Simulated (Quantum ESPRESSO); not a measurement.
# X-ray absorption near the C K edge of LuC₂, by direction of the field

LuC₂, tetragonal, space group I4/mmm (No. 139); a = 3.566 Å and c = 6.058 Å. The nearest neighbour of the absorbing C atom is C at 1.31 Å. The C K edge was computed with LDA in Quantum ESPRESSO's XSpectra, from dipole transitions into the empty bands. One of the 15 atoms of the repeated cell carries a core hole, and the excited electron sits in the lowest empty state. Each line is drawn as a Lorentzian of 0.4 eV half width that widens to 1.75 eV at 25 eV.

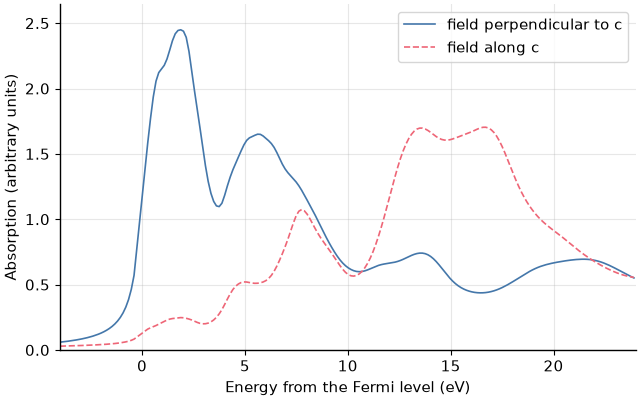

The highest maximum belongs to the field perpendicular to c, at 1.9 eV; the curve for the field along c peaks at 16.6 eV with 70 % of that height. Over the first 5 eV the field perpendicular to c meets 6.5 times the absorption of the field along c. At a K edge the field picks out the empty p states that point along it, so the difference shows how these are oriented. The curves are means over the equivalent atoms of the cell. Only 6.1 Å part a hole from its images, so a larger cell could change the shape somewhat. At the upper end the intensity may be too low, as the partial waves used there are incomplete. The run says nothing on whether this crystal structure is the stable one.

Wall times of the underlying runs (LDA, LuC2, cutoff 43 Ry), all on 4 MPI ranks of Intel Xeon 6975P-C (Granite Rapids), shared host:

| program | run | atoms | k-mesh | core hole | wall time |
| --- | --- | --- | --- | --- | --- |
| Quantum ESPRESSO's pw.x | SCF | 3 | 10×10×10 | – | 7.6 s |
| Quantum ESPRESSO's pw.x | SCF | 15 | 5×5×5 | XCH | 46 s |
| Quantum ESPRESSO's xspectra.x | absorption spectrum | 15 | 6×6×6 | XCH | 5 min |

Each time is that of one step. Some steps read the files of earlier runs, which need not all be listed here.

[This study's Quantum ESPRESSO runs used version 7.5.]
